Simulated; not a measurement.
## GaAs: geometry relaxation (part 1 of 3)

GaAs (P1, 32 atoms in the cell), computed with DFT PBEsol, scalar-relativistic, plane waves, PAW, no spin polarisation.

The structure derives from a Materials Project entry. It belongs to a series of runs on one base structure; here: the perfect supercell shaken and relaxed.

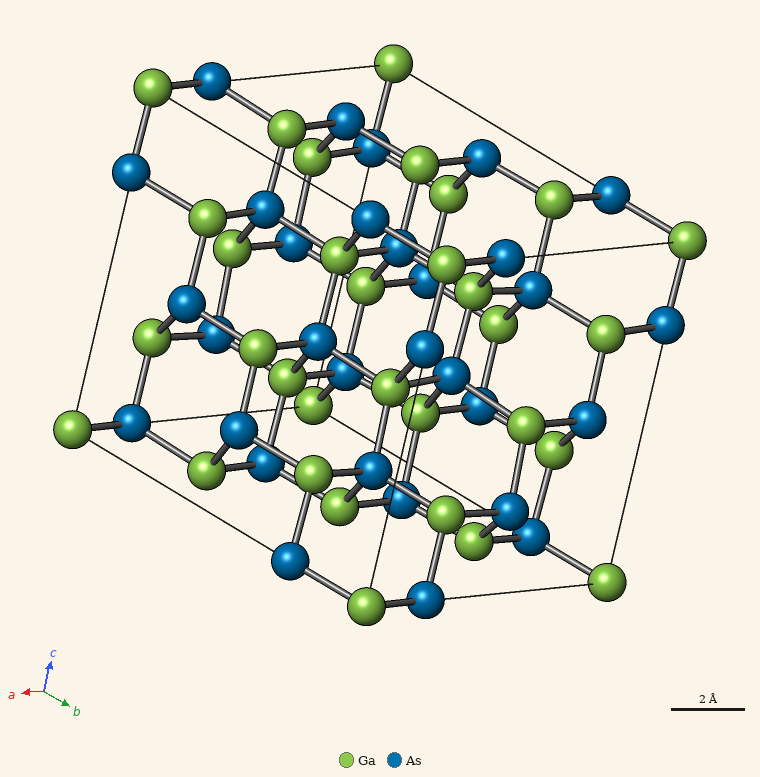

Fig. 1: The starting structure (ball-and-stick view of the cell of the calculation, seen at an oblique angle). Near neighbours in the crystal (not all of them lie inside the picture): Ga has 4 As at 2.29 to 2.58 Å; As has 4 Ga at 2.29 to 2.58 Å.

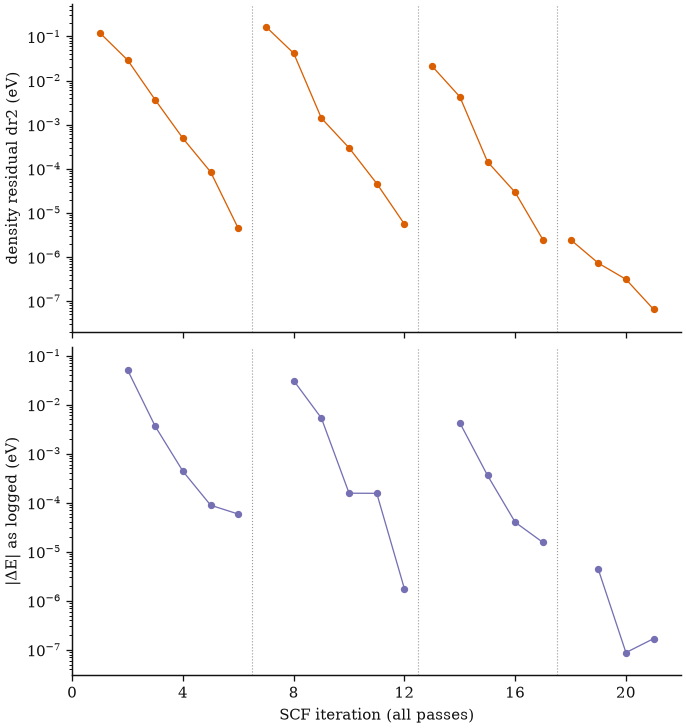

Fig. 2: Convergence of the self-consistent field: density residual dr2 and size of the energy change against the SCF iteration. The dotted lines part the SCF passes of the relaxation: geometry steps, rejected trials and re-solves on a re-selected basis. The passes take 6, 6, 5 and 4 iterations.

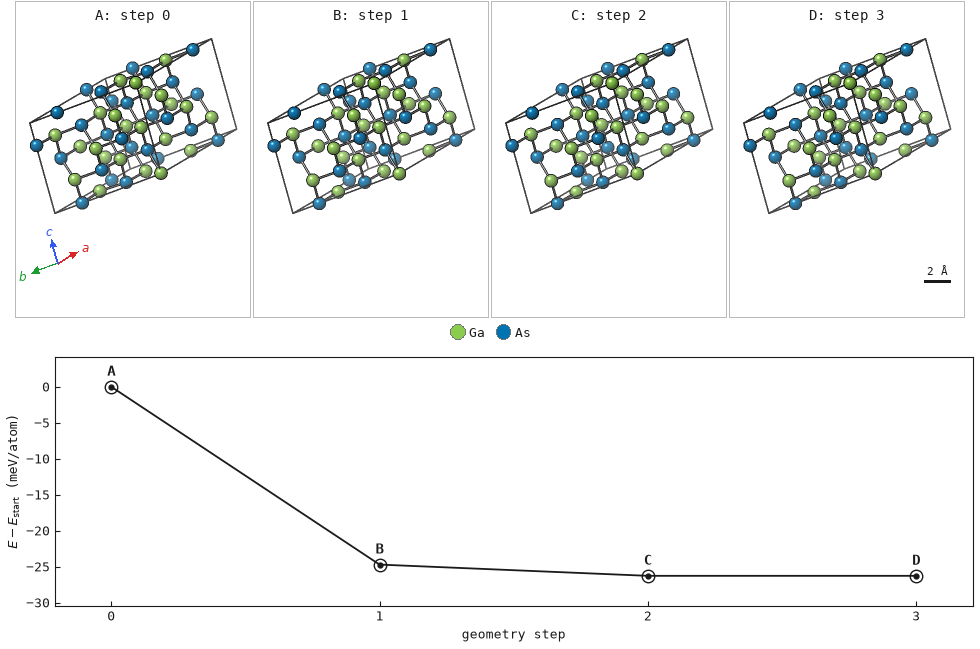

Fig. 3: Frames of the relaxation (ball-and-stick view of the cell of the calculation, seen at an oblique angle) above the curves, on which the letters mark them (the first geometry is step 0 here and step 1 in the log).

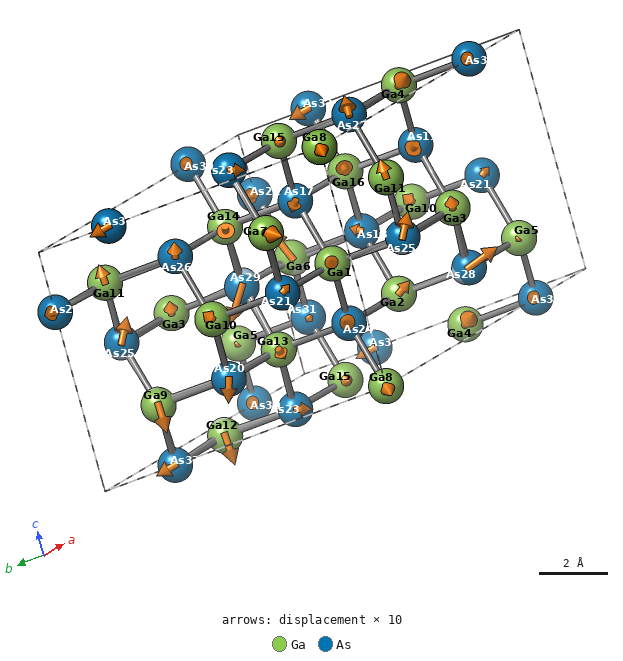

Fig. 4: Start (faint) and end (solid) with the displacements as orange arrows, magnified 10 times (ball-and-stick view of the cell of the calculation, seen at an oblique angle). The largest move is that of As29, 0.13 Å. By element the largest moves are As 0.13 Å, Ga 0.12 Å. The cell doesn't change. Among the contacts that change: Ga9–As25 2.289 → 2.450 Å, Ga4–As19 2.315 → 2.450 Å, Ga12–As26 2.577 → 2.450 Å, Ga7–As22 2.570 → 2.450 Å. Among the angles that change: Ga6–As29–Ga14 116.5° → 109.5°, As19–Ga4–As20 114.6° → 109.5°, Ga3–As29–Ga13 104.3° → 109.5°. The space group (tolerance 0.01 Å) goes from P1 (No. 1) to F-43m (No. 216). After 3 geometry steps the energy has fallen by 26.3 meV per atom. Largest force component: 1.2 eV/Å at the start, 0.0038 eV/Å at the end. (Atoms are counted from 1 in the order of the input.)

The input that produced these results follows, with the program's output.

The input
```yaml
crystal:
  lattice:
    - [5.6578590059, -5.6578590059, 5.6578590059]
    - [-5.6578590059, -5.6578590059, -5.6578590059]
    - [5.6578590059, 5.6578590059, -5.6578590059]
  atoms:
    - { symbol: Ga, position: [0.2531633351, 0.2516939317, 0.4979131614] }
    - { symbol: Ga, position: [0.4961310868, 0.2524862708, 0.2472716015] }
    - { symbol: Ga, position: [0.4993476087, -0.000261329, 0.4948795173] }
    - { symbol: Ga, position: [0.7538075645, 0.2569158353, -0.0039745493] }
    - { symbol: Ga, position: [0.7511814466, -0.0005837579, 0.2514011437] }
    - { symbol: Ga, position: [0.7410379679, 0.7383326613, 0.4868715389] }
    - { symbol: Ga, position: [0.0053328678, 0.2597349278, 0.7541161773] }
    - { symbol: Ga, position: [0.0063446624, 1.0055750771, 0.0042947373] }
    - { symbol: Ga, position: [0.0096802519, 0.7576448377, 0.2627041336] }
    - { symbol: Ga, position: [0.0007037424, 0.497549658, 0.4957217799] }
    - { symbol: Ga, position: [0.2453029691, -0.0039654655, 0.742317496] }
    - { symbol: Ga, position: [0.2590439036, 0.7574465778, 0.0132135409] }
    - { symbol: Ga, position: [0.2495554472, 0.5011469771, 0.2557486258] }
    - { symbol: Ga, position: [0.496794588, 0.7472699964, 0.7563536578] }
    - { symbol: Ga, position: [0.5033213269, 0.5034080675, 0.0009572251] }
    - { symbol: Ga, position: [0.7415955937, 0.4937227604, 0.7467395992] }
    - { symbol: As, position: [0.5009543957, 0.4981497807, 0.7547560451] }
    - { symbol: As, position: [0.7487222548, 0.4946153392, 0.4971607345] }
    - { symbol: As, position: [0.7475624365, 0.2444282201, 0.753782707] }
    - { symbol: As, position: [0.0069412844, 0.5026704552, 0.2598175533] }
    - { symbol: As, position: [-0.0029103914, 0.2512652534, 0.4983908025] }
    - { symbol: As, position: [-0.0026196125, -0.0063120552, 0.7503619288] }
    - { symbol: As, position: [0.2489576336, 0.5052507932, 0.003590838] }
    - { symbol: As, position: [0.2547572743, 0.2520083649, 0.247551252] }
    - { symbol: As, position: [0.2406357637, -0.0024116845, 0.4920483554] }
    - { symbol: As, position: [0.2481914175, 0.7497042236, 0.7442217829] }
    - { symbol: As, position: [0.4910115208, 0.2433070458, -0.007060223] }
    - { symbol: As, position: [0.493305228, 0.00753593, 0.2471170863] }
    - { symbol: As, position: [0.5109227916, 0.7503852208, 0.5126321256] }
    - { symbol: As, position: [0.7462820399, -0.0049268074, -0.0001132506] }
    - { symbol: As, position: [0.751976559, 0.7524352097, 0.2527919766] }
    - { symbol: As, position: [0.0031528279, 0.7442552602, 0.0017621987] }
basis:
  ecutwfc: 420
  xc_grid: 2
kpoints:
  mp_grid: { grid: [2, 2, 2], shift: [0.5, 0.5, 0.5] }
hamiltonian:
  xc: pbesol
scf:
  occupations: { method: gaussian, width: 0.02 }
output:
  forces: true
  stress: false
  eigenvalues: true
relax:
  adjacent_minimum: "off"
  f_tol: 0.03
  max_steps: 25
```

Launched with:
```bash
dft run input.yaml --threads 8 --pin off --max-ram 16384MiB --backend cpu --events-out ev --progress --plain --runs-dir out
```

Log
```
Engine: dft, aarch64-unknown-linux-gnu
Pseudopotentials: kind: paw
Pseudopotential: Ga, paw, valence charge 13, recommended cutoff 420 eV (normal), Ga.paw
Pseudopotential: As, paw, valence charge 15, recommended cutoff 420 eV (normal), As.paw
Functional definition: PBEsol
  exchange = pbesol_x
  correlation = pbesol_c
Crystal: 32 atoms, lattice volume = 724.463 Å³
Basis set: ecut = 420 eV, 14171 PW (Γ), exchange–correlation on 144×144×144 points (8 copies of the dense FFT grid, shifted against one another)
Bands: 269, of which v1, the nominal top of the filled ones, is band 224 counted from 1 (223 counted from 0)
Symmetry: 1 space group operations
Space group: P1 (ITA 1), of the structure as read, at distance tolerance 9.0e-5 Å
k-points: 4 of 8 (time reversal used)
Non-local potential: Ga, projectors of the file, l = 0: 2, l = 1: 2, l = 2: 3, l = 3: 1
Non-local potential: As, projectors of the file, l = 0: 2, l = 1: 2, l = 2: 3, l = 3: 1
PAW form: soft (Blöchl's): semilocal exchange-correlation on the pseudo side does not see the compensation charge
PAW frozen core: Ga, regenerated for the run's functional, and the local potential with it (the file was generated under x = pbe(κ = 0.804, μ = 0.2195149727645171), c = pbe(β = 0.06672455060314922))
PAW frozen core: As, regenerated for the run's functional, and the local potential with it (the file was generated under x = pbe(κ = 0.804, μ = 0.2195149727645171), c = pbe(β = 0.06672455060314922))
PAW one-centre angular grid: Ga, 590 points (default); XC on 64 Gauss nodes
PAW one-centre angular grid: As, 590 points (default); XC on 64 Gauss nodes
Initial density: superposition of atomic densities (neutral atoms: chi_scale 0, normalization atom), corrected by the library's trained network
Initial wavefunctions: pseudopotential atomic-orbital guess
Functional: x = pbesol(κ = 0.804, μ = 0.12345679012345678), c = pbesol(β = 0.046)
SCF iter   1: F=—  HF=-136908.930939 eV  |F-HF|=—  |Δ(HF+E_count)|=         —  Δρ=3.26e-3  dr2=1.20e-1  ethr=1.77e-3  ⟨swp⟩=6.0  Hψ=3619  notcnv=0  defer=3
preconditioner: auto → Resta (q_TF=auto, 2.518 Å⁻¹)  ε∞=3.7  [insulator: Δε(μ)=1.778 eV  Ē_g=14.366 eV  σ=0.020 eV  W_gap=1.00  n_scr=200 (ndim 8)  ℏωp=23.4 eV  f_vac=0.088  D(μ)=0.00/eV (n_scr^D=0)  ε∞_Penn≈3.7]
SCF iter   2: F=—  HF=-136908.880240 eV  |F-HF|=—  |Δ(HF+E_count)|=   5.07e-2  Δρ=1.61e-3  dr2=2.91e-2  ethr=2.67e-5  ⟨swp⟩=3.0  Hψ=2165  notcnv=0  defer=151
SCF iter   3: F=—  HF=-136908.876647 eV  |F-HF|=—  |Δ(HF+E_count)|=   3.59e-3  Δρ=5.26e-4  dr2=3.62e-3  ethr=6.50e-6  ⟨swp⟩=2.0  Hψ=1198  notcnv=0  defer=151
SCF iter   4: F=—  HF=-136908.877083 eV  |F-HF|=—  |Δ(HF+E_count)|=   4.36e-4  Δρ=1.98e-4  dr2=4.88e-4  ethr=8.09e-7  ⟨swp⟩=2.0  Hψ=1733  notcnv=0  defer=151
SCF iter   5: F=—  HF=-136908.877171 eV  |F-HF|=—  |Δ(HF+E_count)|=   8.87e-5  Δρ=1.24e-4  dr2=8.44e-5  ethr=1.09e-7  ⟨swp⟩=2.0  Hψ=1541  notcnv=0  defer=151
SCF iter   6: F=-136908.877238 eV  HF=-136908.877230 eV  |F-HF|=7.69e-6  |Δ(HF+E_count)|=   5.85e-5  Δρ=2.72e-5  dr2=4.42e-6  ethr=5.02e-9  ⟨swp⟩=8.5  Hψ=5081  notcnv=0
SCF 1 converged in 6 iterations: F = -136908.877238 eV  dr2 = 4.42e-6
  greatest PAW one-centre occupation: 0.999 electrons in one spin orbital (limit 2), on the As atom at site 24 (counted from 0), in its partial waves of l = 2
relax step   1: F+E_penalty+E_count = -136908.87723761 eV  Δ(F+E_penalty+E_count) = +0.000e0 eV  max|allowed force component| = 1.210e0 eV/Å  Δτ_max = 0.0000 Å  (6 SCF iters, dr2 threshold 2.25e-5 eV, accepted)
Initial density: handed on by an earlier stage of this run
Initial wavefunctions: those handed on with the density
iter 1 solved again at ethr=3.66e-5 eV; its pass at ethr=3.10e-3 eV (dr2=1.64e-1 eV) is discarded
SCF iter   1: F=—  HF=-136909.704573 eV  |F-HF|=—  |Δ(HF+E_count)|=         —  Δρ=7.06e-3  dr2=1.65e-1  ethr=3.66e-5  ⟨swp⟩=1.0  Hψ=3113  notcnv=0  defer=149
preconditioner: auto → Resta (q_TF=auto, 2.518 Å⁻¹)  ε∞=3.6  [insulator: Δε(μ)=2.017 eV  Ē_g=14.405 eV  σ=0.020 eV  W_gap=1.00  n_scr=200 (ndim 8)  ℏωp=23.4 eV  f_vac=0.072  D(μ)=0.00/eV (n_scr^D=0)  ε∞_Penn≈3.6]
SCF iter   2: F=—  HF=-136909.673732 eV  |F-HF|=—  |Δ(HF+E_count)|=   3.08e-2  Δρ=3.59e-3  dr2=4.14e-2  ethr=3.66e-5  ⟨swp⟩=2.0  Hψ=1057  notcnv=0  defer=149
SCF iter   3: F=—  HF=-136909.668432 eV  |F-HF|=—  |Δ(HF+E_count)|=   5.30e-3  Δρ=4.63e-4  dr2=1.40e-3  ethr=9.24e-6  ⟨swp⟩=2.0  Hψ=1534  notcnv=0  defer=149
SCF iter   4: F=—  HF=-136909.668275 eV  |F-HF|=—  |Δ(HF+E_count)|=   1.56e-4  Δρ=2.21e-4  dr2=2.97e-4  ethr=3.12e-7  ⟨swp⟩=2.0  Hψ=1823  notcnv=0  defer=149
SCF iter   5: F=—  HF=-136909.668120 eV  |F-HF|=—  |Δ(HF+E_count)|=   1.55e-4  Δρ=6.20e-5  dr2=4.62e-5  ethr=6.62e-8  ⟨swp⟩=2.0  Hψ=1823  notcnv=0  defer=149
SCF iter   6: F=-136909.668122 eV  HF=-136909.668122 eV  |F-HF|=1.30e-7  |Δ(HF+E_count)|=   1.75e-6  Δρ=2.40e-5  dr2=5.55e-6  ethr=1.03e-8  ⟨swp⟩=10.0  Hψ=4441  notcnv=0
SCF 2 converged in 6 iterations: F = -136909.668122 eV  dr2 = 5.55e-6
relax step   2: F+E_penalty+E_count = -136909.66812203 eV  Δ(F+E_penalty+E_count) = -7.909e-1 eV  max|allowed force component| = 3.756e-1 eV/Å  Δτ_max = 0.1421 Å  (6 SCF iters, dr2 threshold 9.16e-5 eV, accepted)
SCF iter   1: F=—  HF=-136909.722719 eV  |F-HF|=—  |Δ(HF+E_count)|=         —  Δρ=2.82e-3  dr2=2.11e-2  ethr=4.00e-5  ⟨swp⟩=5.5  Hψ=2107  notcnv=0  defer=149
preconditioner: auto → Resta (q_TF=auto, 2.518 Å⁻¹)  ε∞=3.6  [insulator: Δε(μ)=2.035 eV  Ē_g=14.402 eV  σ=0.020 eV  W_gap=1.00  n_scr=200 (ndim 8)  ℏωp=23.4 eV  f_vac=0.072  D(μ)=0.00/eV (n_scr^D=0)  ε∞_Penn≈3.6]
SCF iter   2: F=—  HF=-136909.718470 eV  |F-HF|=—  |Δ(HF+E_count)|=   4.25e-3  Δρ=1.37e-3  dr2=4.28e-3  ethr=4.72e-6  ⟨swp⟩=2.0  Hψ=1367  notcnv=0  defer=149
SCF iter   3: F=—  HF=-136909.718110 eV  |F-HF|=—  |Δ(HF+E_count)|=   3.60e-4  Δρ=1.69e-4  dr2=1.44e-4  ethr=9.55e-7  ⟨swp⟩=2.0  Hψ=1530  notcnv=0  defer=149
SCF iter   4: F=—  HF=-136909.718150 eV  |F-HF|=—  |Δ(HF+E_count)|=   3.99e-5  Δρ=6.62e-5  dr2=2.91e-5  ethr=3.21e-8  ⟨swp⟩=2.0  Hψ=1823  notcnv=0  defer=149
SCF iter   5: F=-136909.718131 eV  HF=-136909.718134 eV  |F-HF|=3.05e-6  |Δ(HF+E_count)|=   1.55e-5  Δρ=2.08e-5  dr2=2.47e-6  ethr=1.97e-9  ⟨swp⟩=10.0  Hψ=5361  notcnv=0
SCF 3 converged in 5 iterations: F = -136909.718131 eV  dr2 = 2.47e-6
  greatest PAW one-centre occupation: 0.999 electrons in one spin orbital (limit 2), on the As atom at site 31 (counted from 0), in its partial waves of l = 2
relax step   3: F+E_penalty+E_count = -136909.71813100 eV  Δ(F+E_penalty+E_count) = -5.001e-2 eV  max|allowed force component| = 3.852e-3 eV/Å  Δτ_max = 0.0508 Å  (5 SCF iters, dr2 threshold 8.82e-6 eV, accepted)
iter 1 solved again at ethr=5.51e-10 eV; its pass at ethr=3.10e-3 eV (dr2=2.47e-6 eV) is discarded
```

The PBEsol relaxation behind this (32 atoms in its input) needed 98 s of wall time on 8 threads of Arm Neoverse V1, with a peak memory of 3.8 GiB. The host was shared, so the time is rough. The program was a development build.
